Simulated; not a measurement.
# Atoms in GdP

GdP, cubic, space group Fm3̄m (No. 225); a = 5.652 Å. This is the relaxed structure, by PBEsol.

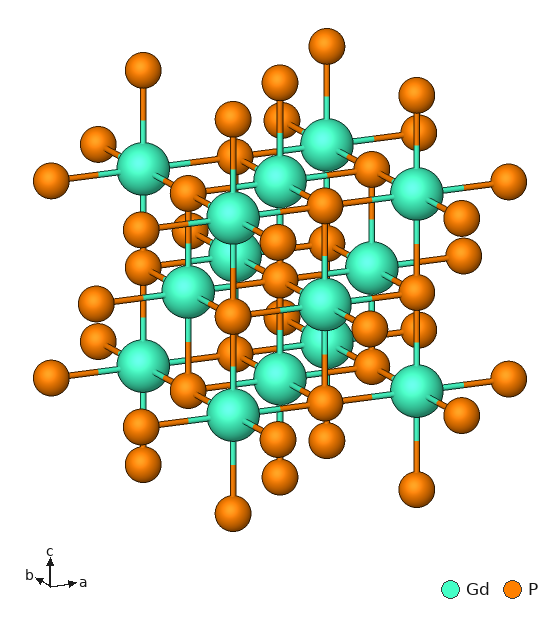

Atoms beyond the cell are drawn where they complete the neighbours of those inside.

## Questions

1. By how many P atoms is Gd surrounded, and in which shape?
2. And seen from P: to which atoms is it bound?
3. Which formula do these two numbers give?

## Answers

1. Six P, at the corners of a regular octahedron, 2.83 Å away.
2. To six Gd.
3. Each Gd has 6 bonds to P and each P has 6 to Gd, so there is 6/6 = 1 P for each Gd: GdP.

The run says nothing on whether this crystal structure is the stable one.

Measured cost: 46 s on 4 threads of AMD EPYC (Zen 3), shared host (cell relaxation, PBEsol, spin-polarised, GdP, 2 atoms, k-mesh 16×16×16, cutoff 420 eV).
